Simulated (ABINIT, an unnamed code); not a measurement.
# Quasiparticle gap of BeTe (F-43m) in ABINIT, part 2 of 3

Aim: the G0W0 gap of BeTe (F-43m) on PBE, step by step.

ABINIT 10.8.3; PBE and many-body steps on it, plane waves. Known limits of the many-body steps: not at the basis limit; no spin-orbit coupling.

So far. Step 2 (Ground state): The gap is indirect, with the least direct gap 1.62 eV higher.

**3. Bands along the symmetry lines**

Level of this step: DFT, PBE, plane waves, norm-conserving pseudopotentials (ABINIT).

The cheap functional maps the bands first; the places of the edges decide which points the dearer methods must see.

run.abi reads:

```
acell 3*1.0 Angstrom
rprim 
  -0.000000000000 2.831458787600 2.831458787600
  2.831458787600 0.000000000000 2.831458787600
  2.831458787600 2.831458787600 0.000000000000
ntypat 2
znucl 4 52
natom 2
typat 1 2
xred 
  0.000000000000 0.000000000000 0.000000000000
  0.750000000000 0.750000000000 0.750000000000
pp_dirpath "pseudos"
pseudos "Be.upf, Te.upf"
ecut 49
iscf -2
irdden 1
kptopt 0
nkpt 50
kpt 
  0.00000000 0.00000000 0.00000000
  -0.06250000 -0.06250000 0.00000000
  -0.12500000 -0.12500000 0.00000000
  -0.18750000 -0.18750000 0.00000000
  -0.25000000 -0.25000000 0.00000000
  -0.31250000 -0.31250000 0.00000000
  -0.37500000 -0.37500000 0.00000000
  -0.43750000 -0.43750000 0.00000000
  -0.50000000 -0.50000000 0.00000000
  -0.48437500 -0.48437500 0.03125000
  -0.46875000 -0.46875000 0.06250000
  -0.45312500 -0.45312500 0.09375000
  -0.43750000 -0.43750000 0.12500000
  -0.42187500 -0.42187500 0.15625000
  -0.40625000 -0.40625000 0.18750000
  -0.39062500 -0.39062500 0.21875000
  -0.37500000 -0.37500000 0.25000000
  -0.37500000 0.00000000 0.37500000
  -0.32812500 0.00000000 0.32812500
  -0.28125000 0.00000000 0.28125000
  -0.23437500 0.00000000 0.23437500
  -0.18750000 0.00000000 0.18750000
  -0.14062500 0.00000000 0.14062500
  -0.09375000 0.00000000 0.09375000
  -0.04687500 0.00000000 0.04687500
  0.00000000 0.00000000 0.00000000
  0.00000000 0.00000000 0.06250000
  0.00000000 0.00000000 0.12500000
  0.00000000 0.00000000 0.18750000
  0.00000000 0.00000000 0.25000000
  0.00000000 0.00000000 0.31250000
  0.00000000 0.00000000 0.37500000
  0.00000000 0.00000000 0.43750000
  -0.00000000 -0.00000000 0.50000000
  -0.06250000 -0.03125000 0.46875000
  -0.12500000 -0.06250000 0.43750000
  -0.18750000 -0.09375000 0.40625000
  -0.25000000 -0.12500000 0.37500000
  -0.31250000 -0.15625000 0.34375000
  -0.37500000 -0.18750000 0.31250000
  -0.43750000 -0.21875000 0.28125000
  -0.50000000 -0.25000000 0.25000000
  -0.50000000 -0.28125000 0.21875000
  -0.50000000 -0.31250000 0.18750000
  -0.50000000 -0.34375000 0.15625000
  -0.50000000 -0.37500000 0.12500000
  -0.50000000 -0.40625000 0.09375000
  -0.50000000 -0.43750000 0.06250000
  -0.50000000 -0.46875000 0.03125000
  -0.50000000 -0.50000000 0.00000000
istwfk *1
nband 21
nbdbuf 2
tolwfr 1e-08
nstep 40
prtwf 0
prtvol 0
indata_prefix "in"
outdata_prefix "out"
tmpdata_prefix "tmp"
```

Started as:

```
$ OMP_NUM_THREADS=1 mpirun -n 8 abinit run.abi > log
```

Numbers of over 12 decimals in the logs are rounded to 6 here.

The program printed:

```text
.Version 10.8.3 of ABINIT. v10.8.2 released Aug 2026.

 Symmetries : space group F-4 3 m (#216); Bravais cF (face-center cubic)
[... echo of the input left out ...]
== DATASET  1 ==================================================================
-   mpi_nproc: 8, omp_nthreads: 1 (-1 if OMP is not activated)

--- !DatasetInfo
iteration_state: {dtset: 1, }
dimensions: {natom: 2, nkpt: 50, mband: 21, nsppol: 1, nspinor: 1, nspden: 1, mpw: 5044, }
cutoff_energies: {ecut:  49.0, pawecutdg:  -1.0, }
electrons: {nelect:   2.80000000E+01, charge:   0.00000000E+00, occopt:   1.00000000E+00, tsmear:   1.00000000E-02, }

 Real(R)+Recip(G) space primitive vectors, cartesian coordinates (Bohr,Bohr^-1):
 R(1)=  0.0000000  5.3506816  5.3506816  G(1)= -0.0934460  0.0934460  0.0934460
 R(2)=  5.3506816  0.0000000  5.3506816  G(2)=  0.0934460 -0.0934460  0.0934460
 R(3)=  5.3506816  5.3506816  0.0000000  G(3)=  0.0934460  0.0934460 -0.0934460
 Unit cell volume ucvol=  3.0637783E+02 bohr^3
 Angles (23,13,12)=  6.00000000E+01  6.00000000E+01  6.00000000E+01 degrees

 getcut: wavevector=  0.0000  0.0000  0.0000  ngfft=  48  48  48
         ecut(hartree)=     49.000   => boxcut(ratio)=   2.01305

--- Pseudopotential description ------------------------------------------------
- Be Generated using ONCVPSP code by D. R. Hamann
-  4.00000   4.00000  171031                  znucl, zion, pspdat
12 -101130 1 -1 1358                          pspcod,pspxc,lmax,lloc,mmax
     nproj     2     2     0     0
  pspatm : epsatm=    2.91734590
         --- l  ekb(1:nproj) -->
             0   -8.382943   -2.922558
             1   -3.167566   -0.761548
 pspatm: atomic psp has been read  and splines computed

- Te Generated using ONCVPSP code by D. R. Hamann
- 52.00000  24.00000  220131                  znucl, zion, pspdat
12 -101130 3 -1 1294                          pspcod,pspxc,lmax,lloc,mmax
     nproj     2     2     2     2
  pspatm : epsatm=   28.89495404
         --- l  ekb(1:nproj) -->
             0    9.158100   -0.350391
[...]
pspatm: atomic psp has been read  and splines computed

--------------------------------------------------------------------------------

================================================================================
 prteigrs : about to open file out_EIG
 Non-SCF case, kpt    1 (  0.00000  0.00000  0.00000), residuals and eigenvalues=
  6.63E-09  3.36E-09  4.33E-09  7.36E-09  1.92E-09  1.48E-09  1.60E-09  4.94E-09
  1.03E-09  2.28E-09  5.79E-09  3.31E-09  3.54E-09  9.94E-09  2.29E-09  4.58E-09
  6.72E-09  3.05E-09  1.67E-09  1.06E-07  2.06E-06
 -5.6331E+00 -3.7967E+00 -3.7967E+00 -3.7967E+00 -3.4828E+00 -1.1245E+00
 -1.1245E+00 -1.1245E+00 -1.1241E+00 -1.1241E+00 -2.4206E-01  2.0590E-01
  2.0590E-01  2.0590E-01  3.3981E-01  3.3981E-01  3.3981E-01  3.4220E-01
[...]
Non-SCF case, kpt    3 ( -0.12500 -0.12500  0.00000), residuals and eigenvalues=
[...]
7.02E-09  2.92E-09  2.85E-09  2.83E-09  1.60E-05
[...]
Non-SCF case, kpt   49 ( -0.50000 -0.46875  0.03125), residuals and eigenvalues=
[...]
Non-SCF case, kpt   50 ( -0.50000 -0.50000  0.00000), residuals and eigenvalues=
[...]
-1.1243E+00 -1.1243E+00 -1.1242E+00 -1.1240E+00 -1.7689E-01  2.1555E-02
  1.1117E-01  1.1117E-01  2.8040E-01  3.0548E-01  5.6033E-01  5.6033E-01
[...]
--- !ResultsGS
iteration_state: {dtset: 1, }
comment   : Summary of ground state results
lattice_vectors:
- [ -0.0000000,   5.3506816,   5.3506816, ]
- [  5.3506816,   0.0000000,   5.3506816, ]
- [  5.3506816,   5.3506816,   0.0000000, ]
lattice_lengths: [   7.56701,    7.56701,    7.56701, ]
lattice_angles: [ 60.000,  60.000,  60.000, ] # degrees, (23, 13, 12)
lattice_volume:   3.0637783E+02
convergence: {deltae:  0.000E+00, res2:  0.000E+00, residm:  9.997E-09, diffor:  0.000E+00, }
etotal    :  -2.94661690E+02
entropy   :   0.00000000E+00
fermie    :   2.05900995E-01
cartesian_stress_tensor: null
pressure_GPa: null
xred      :
- [  0.0000E+00,   0.0000E+00,   0.0000E+00, Be]
- [  7.5000E-01,   7.5000E-01,   7.5000E-01, Te]
cartesian_forces: null
force_length_stats: {min: null, max: null, mean: null, }

 Integrated electronic density in atomic spheres:
 ------------------------------------------------
 Atom  Sphere_radius  Integrated_density
[...]
================================================================================

 ----iterations are completed or convergence reached----

 Mean square residual over all n,k,spin=   49.938E-10; max=  99.965E-10
 reduced coordinates (array xred) for    2 atoms
       0.000000000000      0.000000000000      0.000000000000
       0.750000000000      0.750000000000      0.750000000000

 cartesian coordinates (angstrom) at end:
    1      0.000000     0.000000     0.000000
    2      4.247188     4.247188     4.247188
 length scales=  1.889726125908  1.889726125908  1.889726125908 bohr
              =  1.000000000000  1.000000000000  1.000000000000 angstroms
 prteigrs : about to open file out_EIG
 Eigenvalues (hartree) for nkpt=  50  k points:
 kpt#   1, nband= 21, wtk=  1.00000, kpt=  0.0000  0.0000  0.0000 (reduced coord)
[...]
kpt#   2, nband= 21, wtk=  1.00000, kpt= -0.0625 -0.0625  0.0000 (reduced coord)
[...]
kpt#   3, nband= 21, wtk=  1.00000, kpt= -0.1250 -0.1250  0.0000 (reduced coord)
[...]
kpt#  49, nband= 21, wtk=  1.00000, kpt= -0.5000 -0.4687  0.0313 (reduced coord)
[...]
0.55705    0.55735    0.62465    0.66939    0.70004
 kpt#  50, nband= 21, wtk=  1.00000, kpt= -0.5000 -0.5000  0.0000 (reduced coord)
  -5.63307   -3.79667   -3.79667   -3.79667   -3.48279   -1.12456   -1.12429   -1.12429
  -1.12415   -1.12400   -0.17689    0.02155    0.11117    0.11117    0.28040    0.30548
   0.56033    0.56033    0.62708    0.67738    0.70328

== END DATASET(S) ==============================================================
================================================================================

 -outvars: echo values of variables after computation  --------
            nband          21
             nkpt          50
          spgroup         216
 [... the other variables as echoed above ...]

 Calculation completed.
```

This step gave:

```yaml
gap: 2.027 eV
k_of_the_valence_top: 0, 0, 0
k_of_the_conduction_bottom: -0.5, -0.5, 0
least_direct_gap: 3.644 eV
```

The gap is 2.027 eV, as in the run before at this level.

Electronic bands along the path, in eV, zero at the top of the highest filled band:

```
    point  band 11  band 12  band 13  band 14  band 15  band 16  band 17  band 18
        Γ   -12.19     0.00     0.00     0.00     3.64     3.64     3.64     3.71
        X   -10.42    -5.02    -2.58    -2.58     2.03     2.71     9.64     9.64
        U   -10.44    -4.67    -3.78    -2.17     2.75     5.28     7.86     8.13
jump to K   -10.44    -4.67    -3.78    -2.17     2.75     5.28     7.86     8.13
        Γ   -12.19     0.00     0.00     0.00     3.64     3.64     3.64     3.71
        L   -10.89    -5.43    -1.10    -1.10     3.05     4.62     4.62     7.84
        W   -10.39    -4.50    -3.60    -3.12     5.30     5.54     5.60     6.15
        X   -10.42    -5.02    -2.58    -2.58     2.03     2.71     9.64     9.64
```

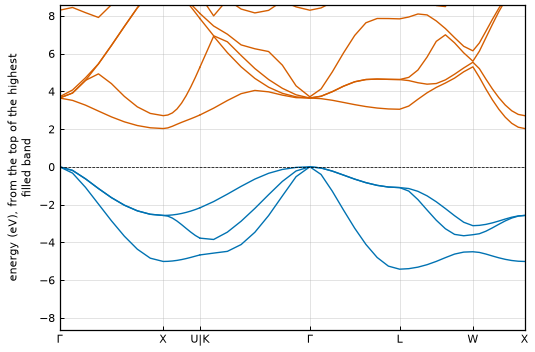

Electronic bands along the path; lines of filled and empty bands in two colours.

**4. Empty states on the mesh, 6×6×6 mesh, 429 bands**

The sums over transitions need many empty states on a uniform mesh; this step solves for them.

run.abi reads:

```
acell 3*1.0 Angstrom
rprim 
  -0.000000000000 2.831458787600 2.831458787600
  2.831458787600 0.000000000000 2.831458787600
  2.831458787600 2.831458787600 0.000000000000
ntypat 2
znucl 4 52
natom 2
typat 1 2
xred 
  0.000000000000 0.000000000000 0.000000000000
  0.750000000000 0.750000000000 0.750000000000
pp_dirpath "pseudos"
pseudos "Be.upf, Te.upf"
ecut 49
ngkpt 6 6 6
nshiftk 1
shiftk 0 0 0
kptopt 1
chksymbreak 0
irdden 1
istwfk *1
nband 429
prtvol 0
optdriver 6
gwr_task "HDIAGO"
paral_kgb 0
occopt 1
indata_prefix "in"
outdata_prefix "out"
tmpdata_prefix "tmp"
```

The program printed:

```text
[banner, memory and clock lines left out]
.Version 10.8.3 of ABINIT. v10.8.2 released Aug 2026.

 Symmetries : space group F-4 3 m (#216); Bravais cF (face-center cubic)
[... echo of the input left out ...]
== DATASET  1 ==================================================================
-   mpi_nproc: 8, omp_nthreads: 1 (-1 if OMP is not activated)

--- !DatasetInfo
iteration_state: {dtset: 1, }
dimensions: {natom: 2, nkpt: 16, mband: 429, nsppol: 1, nspinor: 1, nspden: 1, mpw: 5040, }
cutoff_energies: {ecut:  49.0, pawecutdg:  -1.0, }
electrons: {nelect:   2.80000000E+01, charge:   0.00000000E+00, occopt:   1.00000000E+00, tsmear:   1.00000000E-02, }

.Using double precision arithmetic; gwpc =  8

- Reading GS density from: in_DEN

--- Pseudopotential description ------------------------------------------------
- Be Generated using ONCVPSP code by D. R. Hamann
-  4.00000   4.00000  171031                  znucl, zion, pspdat
12 -101130 1 -1 1358                          pspcod,pspxc,lmax,lloc,mmax
     nproj     2     2     0     0
  pspatm : epsatm=    2.91734590
         --- l  ekb(1:nproj) -->
             0   -8.382943   -2.922558
             1   -3.167566   -0.761548
 pspatm: atomic psp has been read  and splines computed

- Te Generated using ONCVPSP code by D. R. Hamann
- 52.00000  24.00000  220131                  znucl, zion, pspdat
12 -101130 3 -1 1294                          pspcod,pspxc,lmax,lloc,mmax
     nproj     2     2     2     2
  pspatm : epsatm=   28.89495404
         --- l  ekb(1:nproj) -->
             0    9.158100   -0.350391
             1    3.254928   -0.666646
             2   -3.247931   -0.911641
             3  -10.500497   -3.450012
 pspatm: atomic psp has been read  and splines computed

   8.90744399E+02                                ecore*ucvol(ha*bohr**3)

 Total charge density [el/Bohr^3]
)     Maximum=    5.7698E+00  at reduced coord.    0.0000    0.0000    0.0000
)     Minimum=    2.0220E-03  at reduced coord.    0.2500    0.2500    0.2500
   Integrated=    2.8000E+01

 === KS gaps after direct diagonalization ===
 Indirect band gap semiconductor
 Fundamental gap:     2.027 (eV)
   VBM:     5.603 (eV) at k: [ 0.0000E+00,  0.0000E+00,  0.0000E+00]
   CBM:     7.630 (eV) at k: [ 5.0000E-01,  5.0000E-01,  0.0000E+00]
 Direct gap:         3.644 (eV) at k: [ 0.0000E+00,  0.0000E+00,  0.0000E+00]

== END DATASET(S) ==============================================================

 -outvars: echo values of variables after computation  --------
           etotal      0.0000000000E+00
            nband         429
             nkpt          16
          spgroup         216
 [... the other variables as echoed above ...]

 Calculation completed.
```

This step gave:

| Quantity | Value |
| --- | --- |
| gap | 2.027 eV |
| k of the valence top | 0, 0, 0 |
| k of the conduction bottom | 0.5, 0.5, 0 |
| least direct gap | 3.644 eV |
| k points computed | 16 |
| lowest point of the top converged band, above the valence top | 236.4111 eV |

On this mesh the gap is 2.027 eV.

**5. Screening, 6×6×6 mesh, 180 bands, screening to 212.2 eV**

The RPA dielectric matrix is built and inverted for each q.

This step: RPA screening on PBE, plane waves, norm-conserving pseudopotentials.

Edit run.abi of step 4 so:

```diff
@@ -20,10 +20,11 @@
 chksymbreak 0
-irdden 1
 istwfk *1
-nband 429
-prtvol 0
-optdriver 6
-gwr_task "HDIAGO"
-paral_kgb 0
 occopt 1
+irdwfk 1
+optdriver 3
+nband 180
+ecuteps 7.8
+inclvkb 2
+awtr 1
+symchi 1
 indata_prefix "in"
```

The program printed:

```text
.Version 10.8.3 of ABINIT. v10.8.2 released Aug 2026.

 Symmetries : space group F-4 3 m (#216); Bravais cF (face-center cubic)
[... echo of the input left out ...]
== DATASET  1 ==================================================================
-   mpi_nproc: 8, omp_nthreads: 1 (-1 if OMP is not activated)

--- !DatasetInfo
iteration_state: {dtset: 1, }
dimensions: {natom: 2, nkpt: 16, mband: 180, nsppol: 1, nspinor: 1, nspden: 1, mpw: 5040, }
cutoff_energies: {ecut:  49.0, pawecutdg:  -1.0, }
electrons: {nelect:   2.80000000E+01, charge:   0.00000000E+00, occopt:   1.00000000E+00, tsmear:   1.00000000E-02, }

 SCREENING: Calculation of the susceptibility and dielectric matrices

 Based on a program developped by R.W. Godby, V. Olevano, G. Onida, and L. Reining.
 Incorporated in ABINIT by V. Olevano, G.-M. Rignanese, and M. Torrent.
.Using double precision arithmetic ; gwpc =  8

[... cell and pseudopotentials left out ...]
--------------------------------------------------------------------------------

 ==== K-mesh for the wavefunctions ====
 Number of points in the irreducible wedge :    16
[... list of points left out ...]
 Together with 24 symmetry operations and time-reversal symmetry
 yields   216 points in the full Brillouin Zone.

 ==== Q-mesh for the screening function ====
 Number of points in the irreducible wedge :    16
[... list of points left out ...]
 Together with 24 symmetry operations and time-reversal symmetry
 yields   216 points in the full Brillouin Zone.

 setmesh: FFT mesh size selected  =    36x   36x   36
          total number of points  =        46656

 vcoul_init : cutoff-mode = AUXILIARY_FUNCTION
 q-points for optical limit:   1
     1)      0.000010    0.000020    0.000030

- screening: taking advantage of time-reversal symmetry
- Maximum band index for partially occupied states nbvw = 14
- Remaining bands to be divided among processors   nbcw = 166
- Number of bands treated by each node ~20

 Number of electrons calculated from density =   28.0000; Expected =   28.0000
 average of density, n =  0.091390
 r_s =    1.3772
 omega_plasma =   29.1612 [eV]

 calculating chi0 at frequencies [eV] :
  1    0.000000E+00    0.000000E+00
  2    0.000000E+00    2.916124E+01

--------------------------------------------------------------------------------
  q-point number  1        q = ( 0.000000, 0.000000, 0.000000) [r.l.u.]
--------------------------------------------------------------------------------
[... chi0 elements left out ...]
 For q-point:  0.000010 0.000020 0.000030
  dielectric constant =   7.3312
  dielectric constant without local fields =   8.4843

  Average fulfillment of the sum rule on Im[epsilon] for q-point    1 :     73.99  [%]
[... wings left out ...]
  q-point number  2        q = ( 0.166667, 0.000000, 0.000000) [r.l.u.]
--------------------------------------------------------------------------------
[... chi0 elements left out ...]
  Average fulfillment of the sum rule on Im[epsilon] for q-point    2 :     82.50  [%]

 [... 14 further q-points ...]
```

Numbers from this step:

* ε∞ with local fields, on this mesh, along the program's q direction: 7.331
* the same without local fields: 8.484
* plasma frequency: 29.16 eV
* plane waves in the screening matrix: 331

Local fields lower ε∞ by 14 %.

(Part 2 of 3 ends here.)

[Paths, hosts, dates, memory and timing lines, banners, echoed tables and standing remarks are left out of the program output.]

[Logs are printed without paths, hosts, clocks, repeated set-up lines and the standing remarks that a program may print on its own settings, such as how far it seeks lower states.]

[Runs of the session that timed out or met a known fault of the program may be left out.]

[Hosts, paths, dates, database ids (printed as entryN), source tags and the programs' standing remarks are cut or masked in the printed files.]

[G0W0 gaps are taken among the corrected bands and points alone; a level outside them can change the order at an edge.]

[Where the unnamed code stands beside ABINIT at settings called matched, ABINIT's density can come from a denser mesh and the files from another edition; pairs whose starting gaps differed by over 0.03 eV were left out, so agreement reads better than it is.]
